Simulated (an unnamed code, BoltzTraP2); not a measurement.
# Carriers in GaN

How do electrons and holes move in GaN? Find the band edges, their curvature and the transport coefficients against doping.

Program: the unnamed code. Level of theory: DFT PBEsol, scalar-relativistic, plane waves, PAW. Results are calculated unless marked as measured.

## (1) Set-up

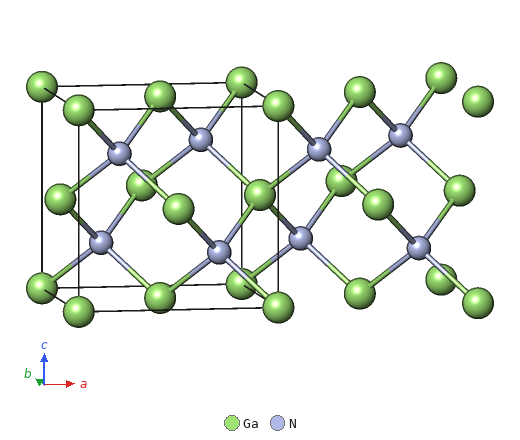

Start, viewed slightly off an axis; gallium green, nitrogen light blue. 2×1×1 cells are drawn. This picture shows the conventional cell, with its axes. Bonds to atoms that aren't drawn are left out. Some periodic images of atoms are drawn too.

## (2) A first look on a coarse mesh

A cheap first run: it tells metal from semiconductor and sets the mesh and the occupations of what follows.

Contents of input.yaml:

```yaml
crystal:
  lattice:
    - [0.0, 2.253501, 2.253501]
    - [2.253501, 0.0, 2.253501]
    - [2.253501, 2.253501, 0.0]
  atoms:
    - { symbol: Ga, position: [0.0, 0.0, 0.0] }
    - { symbol: "N", position: [0.25, 0.25, 0.25] }
kpoints:
  mp_grid: { grid: [8, 8, 8] }
hamiltonian:
  xc: pbesol
scf:
  occupations: { method: gaussian, width: 0.05 }
output:
  forces: true
  stress: true
  eigenvalues: true
```

Launch:

```console
$ dft run input.yaml --threads 4 --pin off --max-ram 9216MiB --backend cpu --events-out ev --progress --plain --runs-dir out
```

Numbers of over 12 decimals in the logs are rounded to 6 here.

The program printed:

```text
Engine: dft, x86_64-unknown-linux-gnu
Pseudopotentials: kind: paw
Pseudopotential: Ga, paw, valence charge 13, recommended cutoff 420 eV (normal), Ga.paw
Pseudopotential: N, paw, valence charge 5, recommended cutoff 420 eV (normal), N.paw
Functional definition: PBEsol
  exchange = pbesol_x
  correlation = pbesol_c
Crystal: 2 atoms, lattice volume = 22.888 Å³
Basis set: ecut = 420 eV, 459 PW (Γ), exchange–correlation on 48×48×48 points (8 copies of the dense FFT grid, shifted against one another)
Bands: 13, of which v1, the nominal top of the filled ones, is band 9 counted from 1 (8 counted from 0)
Symmetry: 24 space group operations
Space group: F-43m (ITA 216), of the structure as read, at distance tolerance 2.8e-5 Å
k-points: 29 of 512 (time reversal used)
Non-local potential: Ga, projectors of the file, l = 0: 2, l = 1: 2, l = 2: 3, l = 3: 1
Non-local potential: N, projectors of the file, l = 0: 2, l = 1: 2, l = 2: 1
PAW form: soft (Blöchl's): semilocal exchange-correlation on the pseudo side does not see the compensation charge
PAW frozen core: Ga, regenerated for the run's functional, and the local potential with it (the file was generated under x = pbe(κ = 0.804, μ = 0.219515), c = pbe(β = 0.066725))
PAW frozen core: N, regenerated for the run's functional, and the local potential with it (the file was generated under x = pbe(κ = 0.804, μ = 0.219515), c = pbe(β = 0.066725))
PAW one-centre angular grid: Ga, 590 points (default); XC on 64 Gauss nodes
PAW one-centre angular grid: N, 110 points (default); XC on 64 Gauss nodes
Initial density: superposition of atomic densities (neutral atoms: chi_scale 0, normalization atom), corrected by the library's trained network
Initial wavefunctions: pseudopotential atomic-orbital guess
Functional: x = pbesol(κ = 0.804, μ = 0.123457), c = pbesol(β = 0.046)
SCF iter   1: F=—  HF=-4122.843675 eV  |F-HF|=—  |Δ(HF+E_count)|=         —  Δρ=1.22e-2  dr2=3.34e-2  ethr=1.77e-3  ⟨swp⟩=4.9  Hψ=1948  notcnv=0
preconditioner: auto → none  [insulator: Δε(μ)=1.570 eV  Ē_g=18.626 eV  σ=0.050 eV  W_gap=1.00  n_scr=8 (ndim 8)  ℏωp=32.9 eV  f_vac=0.001  D(μ)=0.00/eV (n_scr^D=0)  ε∞_Penn≈4.1]
SCF iter   2: F=—  HF=-4122.835314 eV  |F-HF|=—  |Δ(HF+E_count)|=   8.36e-3  Δρ=4.06e-3  dr2=4.29e-3  ethr=1.86e-4  ⟨swp⟩=2.0  Hψ=718  notcnv=0
SCF iter   3: F=—  HF=-4122.834245 eV  |F-HF|=—  |Δ(HF+E_count)|=   1.07e-3  Δρ=1.02e-3  dr2=9.94e-5  ethr=2.38e-5  ⟨swp⟩=2.5  Hψ=638  notcnv=0
SCF iter   4: F=—  HF=-4122.834158 eV  |F-HF|=—  |Δ(HF+E_count)|=   8.69e-5  Δρ=3.21e-4  dr2=7.90e-6  ethr=5.52e-7  ⟨swp⟩=2.1  Hψ=602  notcnv=0
SCF iter   5: F=—  HF=-4122.834160 eV  |F-HF|=—  |Δ(HF+E_count)|=   2.80e-6  Δρ=2.67e-5  dr2=1.12e-7  ethr=4.39e-8  ⟨swp⟩=2.0  Hψ=596  notcnv=0
SCF iter   6: F=-4122.834160 eV  HF=-4122.834160 eV  |F-HF|=5.20e-10  |Δ(HF+E_count)|=   1.89e-8  Δρ=3.71e-6  dr2=1.23e-9  ethr=5.56e-10  ⟨swp⟩=4.1  Hψ=1193  notcnv=0
SCF 1 converged in 6 iterations: F = -4122.834160 eV  dr2 = 1.23e-9
  greatest PAW one-centre occupation: 0.995 electrons in one spin orbital (limit 2), on the Ga atom at site 0 (counted from 0), in its partial waves of l = 2
SCF converged after 6 iterations
Free energy (F): -4122.834160 eV
Harris-Foulkes:  -4122.834160 eV  (|F-HF|=5.20e-10)
Internal energy: -4122.834160 eV  (E = F + TS)
E sigma→0 (E₀):  -4122.834160 eV
Fermi energy:    10.343127 eV
--- Per-component energies (eV) ---
  E_band       = -8.212103
  E_kinetic    = 246.428439
  E_local      = -1949.952371  (includes V_loc(G=0)·N_el)
  E_nonlocal   = 475.413005
  E_hartree    = 895.328210
  E_xc         = -127.610791
  E_vxc        = -133.755858  (∫ρ·V_xc dr)
  E_paw        = -2075.897182  (= ΣΔE_a)
  E_vpaw       = -437.002153  (= ΣTr[D̂ρ^β])
  E_aug_tail   = 0.000130  (compensation charges beyond the density's cutoff)
  E_ewald      = -1587.434678
  E_core_change = 0.891077  (= ΣΔE_core)
  E_smearing   = -0.000000  (= −TS)
  E_closure    = 0.000000  (closes the sum)
  Σ components = -4122.834160   (vs F -4122.834160, Δ=0.00e0)
--- Forces (eV/Å), atoms counted from 1 ---
  atom   1  Ga     0.00000000    -0.00000000     0.00000000
  atom   2  N     -0.00000000    -0.00000000    -0.00000000
  max |Σ_I F_I| component: 3.82e-17 eV/Å
--- Stress (GPa, compression-positive) ---
       -1.115269      -0.000000      -0.000000
        0.000000      -1.115269       0.000000
       -0.000000       0.000000      -1.115269
  P = ⅓ Tr σ = -1.1153 GPa (-11.153 kbar)
--- Band table (eV; the first three rows and the last of 29) ---
  k-point 0: bands = [... 5 lower, -3.6508, 9.5101, 9.5101, 9.5101, 11.1745, 19.7113, 19.7113, 19.7113]
  k-point 1: bands = [... 5 lower, -3.6525, 7.9657, 9.3467, 9.3467, 12.3311, 18.9991, 19.9503, 19.9503]
  k-point 2: bands = [... 5 lower, -3.6020, 5.6216, 8.9838, 8.9838, 13.5065, 18.1836, 20.1689, 20.1689]
  k-point 28: bands = [... 5 lower, -1.6401, 3.7666, 5.7651, 5.8158, 15.6228, 17.8589, 19.6751, 20.4410]
```

Elapsed: 1.7 s, on 4 threads of Intel Xeon Platinum 8488C (Sapphire Rapids), shared host; peak memory 0.33 GiB; 2.4 s of CPU time.

Numbers from this step:

```
free energy                         : -4122.8342 eV
pressure                            : -1.115 GPa
energy per atom                     : -2061.4171 eV
volume per atom                     : 11.44 Å³
VBM k                               : 0, 0, 0
CBM k                               : 0, 0, 0
gap on the ground-state mesh        : 1.664 eV
direct gap on the ground-state mesh : 1.664 eV
```

The cell starts stretched (-1.1 GPa), and the mesh shows a gap of 1.66 eV.

## (3) The cell as tabulated

The cell keeps its given size, so that the results do not carry the functional's error in volume. Symmetry or small forces leave the ions in place.

input.yaml, the sections that differ from step 2:

```yaml
kpoints:
  mp_grid: { grid: [10, 10, 10] }
scf:
  occupations: { method: gaussian, width: 0.02 }
output:
  forces: true
  stress: true
  eigenvalues: true
  populations: true
# crystal, hamiltonian: as in step 2
```

The program printed:

```text
[...]
Crystal: 2 atoms, lattice volume = 22.888 Å³
Basis set: ecut = 420 eV, 459 PW (Γ), exchange–correlation on 48×48×48 points (8 copies of the dense FFT grid, shifted against one another)
Bands: 13, of which v1, the nominal top of the filled ones, is band 9 counted from 1 (8 counted from 0)
Symmetry: 24 space group operations
[...]
k-points: 47 of 1000 (time reversal used)
[...]
SCF iter   1: F=—  HF=-4122.844167 eV  |F-HF|=—  |Δ(HF+E_count)|=         —  Δρ=1.23e-2  dr2=3.37e-2  ethr=1.77e-3  ⟨swp⟩=4.9  Hψ=3269  notcnv=0
[...]
SCF iter   6: F=-4122.834565 eV  HF=-4122.834565 eV  |F-HF|=5.22e-10  |Δ(HF+E_count)|=   1.90e-8  Δρ=3.81e-6  dr2=1.30e-9  ethr=5.56e-10  ⟨swp⟩=4.2  Hψ=1945  notcnv=0
SCF 1 converged in 6 iterations: F = -4122.834565 eV  dr2 = 1.30e-9
[...]
SCF converged after 6 iterations
Free energy (F): -4122.834565 eV
[...]
Internal energy: -4122.834565 eV  (E = F + TS)
E sigma→0 (E₀):  -4122.834565 eV
Fermi energy:    10.341925 eV
[...]
--- Stress (GPa, compression-positive) ---
       -1.108630       0.000000      -0.000000
       -0.000000      -1.108630       0.000000
        0.000000       0.000000      -1.108630
  P = ⅓ Tr σ = -1.1086 GPa (-11.086 kbar)
--- Band table (eV; the first three rows and the last of 47) ---
  k-point 0: bands = [... 5 lower, -3.6508, 9.5095, 9.5095, 9.5095, 11.1741, 19.7113, 19.7113, 19.7113]
  k-point 1: bands = [... 5 lower, -3.6521, 8.3962, 9.4022, 9.4022, 12.0397, 19.2089, 19.8759, 19.8759]
  k-point 2: bands = [... 5 lower, -3.6510, 6.5749, 9.1364, 9.1364, 13.1113, 18.4291, 20.1389, 20.1389]
  k-point 46: bands = [... 5 lower, -1.6678, 3.7102, 5.8705, 5.8948, 15.2283, 17.6578, 20.1291, 20.5298]
--- Löwdin populations: 2 sites ---
  site symbol       q [e]
     0     Ga     12.2682
     1      N      5.6963
  spilling = 0.001972 (of n_electrons = 18.000000)
```

The job ended after 0.82 s (4 threads; peak memory 0.33 GiB).

This step gave:

| Item | Value |
| --- | --- |
| free energy | -4122.8346 eV |
| pressure | -1.109 GPa |
| energy per atom | -2061.4173 eV |
| gap on the ground-state mesh | 1.665 eV |
| direct gap on the ground-state mesh | 1.665 eV |

The value for the gap on the ground-state mesh stays at 1.66 eV, as in step 2 (changed since: k-mesh 10×10×10 and smearing width 0.02 eV).

## (4) Band mesh and path

A mesh of 24×24×24 points at fixed density shows where the extrema lie and feeds the interpolation.

input.yaml, the sections that differ from step 3:

```yaml
kpoints:
  mp_grid: { grid: [10, 10, 10] }
  band_path:
    path:
      - [[0.0, 0.0, 0.0], [-0.5, -0.5, 0.0], [-0.375, -0.375, 0.25]]
      - [[-0.375, 0.0, 0.375], [0.0, 0.0, 0.0], [0.0, 0.0, 0.5], [-0.5, -0.25, 0.25], [-0.5, -0.5, 0.0]]
    npoints: 8
scf:
  occupations: { method: gaussian, width: 0.01 }
  n_extra_bands: 8
output:
  eigenvalues: true
  boltztrap: { nscf_kmesh: [24, 24, 24] }
checkpoint:
  read: start.run
  write: ck
  compress: false
  write_wavefunctions: false
  write_every: 100000
# crystal, hamiltonian: as in step 3
```

The program printed:

```text
Warning: checkpoint.read: basis.xc_grid differs: saved 2, current 1 (points along each axis for each point of the dense box; where the key is left out runs that use forces, runs that use the stress, dielectric runs by a finite field, finite-displacement phonons, runs of phonons.displacement_patterns under a GGA or a meta-GGA, phonons by method: dfpt, dielectric runs by the response, runs on support functions, runs on [...]
[...]
Crystal: 2 atoms, lattice volume = 22.888 Å³
Basis set: ecut = 420 eV, 459 PW (Γ)
Bands: 17, of which v1, the nominal top of the filled ones, is band 9 counted from 1 (8 counted from 0)
Symmetry: 24 space group operations
[...]
k-points: 47 of 1000 (time reversal used)
[...]
iter 1 solved again at ethr=1.40e-8 eV; its pass at ethr=3.10e-3 eV (dr2=2.52e-6 eV) is discarded
[...]
SCF iter   6: F=-4122.834565 eV  HF=-4122.834565 eV  |F-HF|=9.09e-13  |Δ(HF+E_count)|=  9.09e-13  Δρ=4.08e-9  dr2=2.41e-15  ethr=1.00e-12  ⟨swp⟩=1.0  Hψ=1786  notcnv=0
SCF 1 converged in 6 iterations: F = -4122.834565 eV  dr2 = 2.41e-15
[...]
NSCF: frozen V_eff on 50 k-points
[...]
SCF converged after 6 iterations
Free energy (F): -4122.834565 eV
[...]
Internal energy: -4122.834565 eV  (E = F + TS)
E sigma→0 (E₀):  -4122.834565 eV
Fermi energy:    10.341828 eV
[...]
--- Band table (eV; the first three rows and the last of 47) ---
  k-point 0: bands = [... 5 lower, -3.6507, 9.5095, 9.5095, 9.5095, 11.1741, 19.7113, 19.7113, 19.7113, ... 4 higher]
  k-point 1: bands = [... 5 lower, -3.6520, 8.3962, 9.4022, 9.4022, 12.0397, 19.2089, 19.8759, 19.8759, ... 4 higher]
  k-point 2: bands = [... 5 lower, -3.6509, 6.5749, 9.1364, 9.1364, 13.1113, 18.4291, 20.1389, 20.1389, ... 4 higher]
  k-point 46: bands = [... 5 lower, -1.6678, 3.7102, 5.8705, 5.8948, 15.2283, 17.6578, 20.1291, 20.5298, ... 4 higher]
```

The job ended after 2.6 s (4 threads; peak memory 0.36 GiB; 8.9 s of CPU time).

Electronic bands along the path, in eV, zero at the Fermi level of the run; v1 is the highest filled band, c1 the lowest empty one:

| point | v3 | v2 | v1 | c1 | c2 |
| --- | --- | --- | --- | --- | --- |
| Γ | -0.83 | -0.83 | -0.83 | 0.83 | 9.37 |
| X | -7.01 | -3.56 | -3.56 | 2.39 | 5.73 |
| U | -6.75 | -5.15 | -3.03 | 4.04 | 6.97 |
| jump to K | -6.75 | -5.15 | -3.03 | 4.04 | 6.97 |
| Γ | -0.83 | -0.83 | -0.83 | 0.83 | 9.37 |
| L | -7.94 | -1.81 | -1.81 | 3.72 | 7.79 |
| W | -6.58 | -4.58 | -4.53 | 5.28 | 7.52 |
| X | -7.01 | -3.56 | -3.56 | 2.39 | 5.73 |

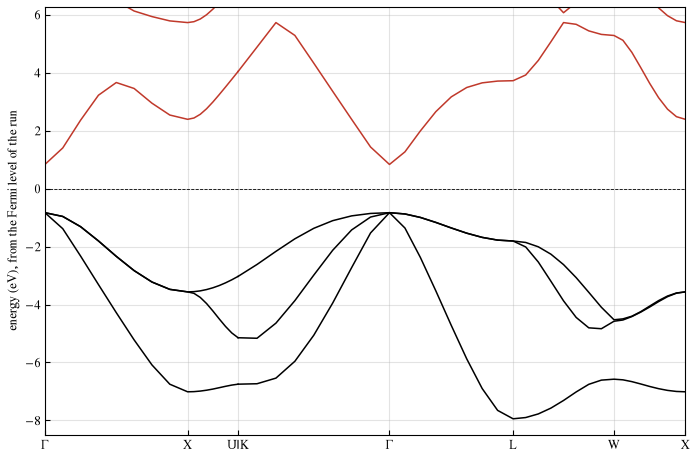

Electronic bands along the path; lines of filled and empty bands in two colours.

On this path the gap is direct, 1.66 eV, with the valence top at Γ and the conduction bottom at Γ.

## (5) Effective masses

The curvature is taken from levels at small steps around each extremum, in 13 directions and at two step lengths.

input.yaml, the sections that differ from step 4:

```yaml
kpoints:
  mp_grid: { grid: [10, 10, 10] }
output:
  eigenvalues: true
  eigenstates:
    kpoints:
      - [0.0, 0.0, 0.0]
      - [0.0, 0.002869247, 0.002869247]
      - [0.002869247, 0.0, 0.002869247]
      - [0.002869247, 0.002869247, 0.0]
      - [0.002028864, 0.002028864, 0.004057727]
      - [-0.002028864, 0.002028864, 0.0]
      - [0.002028864, 0.004057727, 0.002028864]
      - [-0.002028864, 0.0, 0.002028864]
      [... 98 more points cut here ...]
# crystal, hamiltonian, scf, checkpoint: as in step 4
```

The program printed:

```text
[...]
Crystal: 2 atoms, lattice volume = 22.888 Å³
Basis set: ecut = 420 eV, 459 PW (Γ)
Bands: 17, of which v1, the nominal top of the filled ones, is band 9 counted from 1 (8 counted from 0)
Symmetry: 24 space group operations
[...]
k-points: 47 of 1000 (time reversal used)
[...]
SCF iter   6: F=-4122.834565 eV  HF=-4122.834565 eV  |F-HF|=9.09e-13  |Δ(HF+E_count)|=  9.09e-13  Δρ=4.08e-9  dr2=2.41e-15  ethr=1.00e-12  ⟨swp⟩=1.0  Hψ=1786  notcnv=0
SCF 1 converged in 6 iterations: F = -4122.834565 eV  dr2 = 2.41e-15
[...]
SCF converged after 6 iterations
Free energy (F): -4122.834565 eV
[...]
Internal energy: -4122.834565 eV  (E = F + TS)
E sigma→0 (E₀):  -4122.834565 eV
Fermi energy:    10.341828 eV
[...]
--- Band table (eV; the first three rows and the last of 47) ---
  k-point 0: bands = [... 5 lower, -3.6507, 9.5095, 9.5095, 9.5095, 11.1741, 19.7113, 19.7113, 19.7113, ... 4 higher]
  k-point 1: bands = [... 5 lower, -3.6520, 8.3962, 9.4022, 9.4022, 12.0397, 19.2089, 19.8759, 19.8759, ... 4 higher]
  k-point 2: bands = [... 5 lower, -3.6509, 6.5749, 9.1364, 9.1364, 13.1113, 18.4291, 20.1389, 20.1389, ... 4 higher]
  k-point 46: bands = [... 5 lower, -1.6678, 3.7102, 5.8705, 5.8948, 15.2283, 17.6578, 20.1291, 20.5298, ... 4 higher]
```

It took 2.5 s on 4 threads; peak memory 0.34 GiB; 5.1 s of CPU time.

This step gave:

```
gap                             : 1.665 eV
least direct gap at the extrema : 1.665 eV
```

Principal masses from central differences at 0.008 and 0.03 1/Å; none where several bands meet, where no mass tensor could be fitted or where the gap at the point is too small for a parabola. Band extrema:

| band | point | k1 | k2 | k3 | valleys in the zone | degeneracy | E - E_VBM (eV) | direct gap there (eV) | m1 (m_e) | m2 (m_e) | m3 (m_e) | DOS mass of one valley (m_e) | conductivity mass (m_e) | non-parabolicity (1/eV) |
| --- | --- | --- | --- | --- | --- | --- | --- | --- | --- | --- | --- | --- | --- | --- |
| conduction | Γ | 0 | 0 | 0 | 1 | 1 | 1.665 | 1.665 | 0.151 | 0.151 | 0.151 | 0.151 | 0.151 | - |
| valence | Γ | 0 | 0 | 0 | 1 | 3 | 0 | 1.665 | - | - | - | - | - | - |

Cartesian directions of the cell. Directional masses, by row:

| band | point | branch from the edge | offset from the edge (eV) | m along 100 (m_e) | m along 010 (m_e) | m along 001 (m_e) | m along 110 (m_e) | m along 101 (m_e) | m along 011 (m_e) | m along 111 (m_e) |
| --- | --- | --- | --- | --- | --- | --- | --- | --- | --- | --- |
| conduction | Γ | 1 | 0 | 0.151 | 0.151 | 0.151 | 0.151 | 0.151 | 0.151 | 0.151 |
| valence | Γ | 1 | 0 | 0.868 | 0.868 | 0.868 | 5.24 | 5.24 | 5.24 | 1.96 |
| valence | Γ | 2 | 0 | 0.868 | 0.868 | 0.868 | 0.868 | 0.868 | 0.868 | 1.96 |
| valence | Γ | 3 | 0 | 0.155 | 0.155 | 0.155 | 0.135 | 0.135 | 0.135 | 0.129 |

The band alignment (eV, zero at the valence-band maximum):

|  | energy (eV) |
| --- | --- |
| conduction Γ | 1.67 |
| valence Γ | 0.00 |
| valence Γ | 0.00 |
| valence Γ | 0.00 |

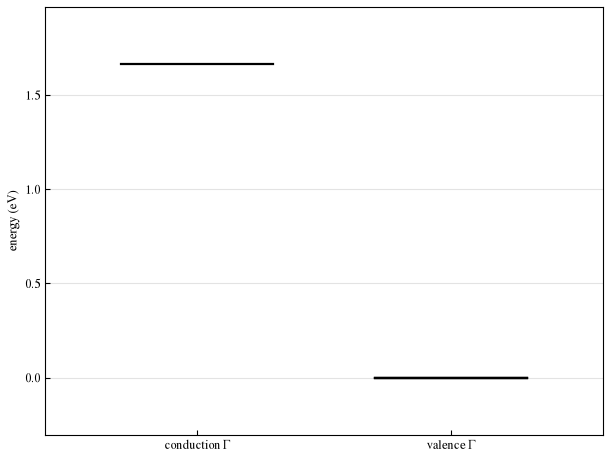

Band alignment.

The refined gap is 1.665 eV, within a few meV of the value on the ground-state mesh. The valence top is threefold here, which spin–orbit coupling would split.

[end of part 1 of 2]

[Launcher and loader lines and one remark on files are left out of these logs.]

[Logs are printed without paths, hosts, clocks, repeated set-up lines and the standing remarks that a program may print on its own settings, such as how far it seeks lower states.]

[Hosts, paths, dates, database ids (printed as entryN), source tags and the programs' standing remarks are cut or masked in the printed files.]
